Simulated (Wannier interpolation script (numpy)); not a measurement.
# Ni: a map of the Berry curvature

Nickel (Ni) in the cubic space group Fm3̄m, with a = 3.524 Å. PBE with spin–orbit coupling in the unnamed code; Wannier functions on 7 × 7 × 7 k-points give the curvature at any point between. The map shows the z component of the Berry curvature of the filled states on the plane through Γ at right angles to [0 1 1], over one repeat of the reciprocal lattice. x, y and z run along the cube edges. The majority spins point along +z; turning them round would reverse the colours.

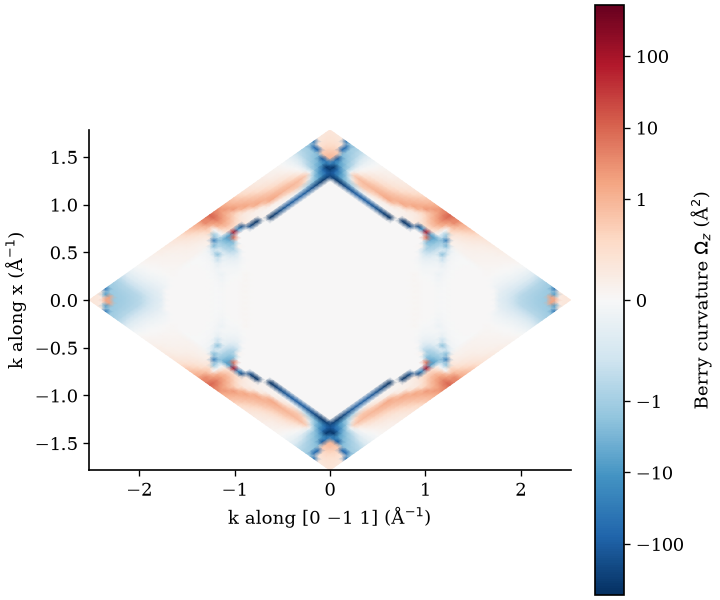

The curvature is very uneven: 0.9 % of the points hold half of its total size. Sampled on 61 × 61 points, the values run from −518 to 113 Å², and the colour scale is logarithmic away from zero. The points lie 0.051 Å⁻¹ apart; finer structure doesn't show, so thin lines can break up into dashes, and the extremes depend on the spacing. Large values arise where a filled and an empty band nearly touch. Sums over the zone, such as the Hall conductivity, therefore need dense meshes.

Unless a measurement is named, the values are calculated.

Measured cost: 57 s on 2 threads of Arm Neoverse V1, shared host (Wannier interpolation script, sums over meshes up to 91×91×91, PBE, spin-orbit, Ni, 1 atom, k-mesh 7×7×7, cutoff 1070 eV). The earlier runs whose files it reads are not counted.
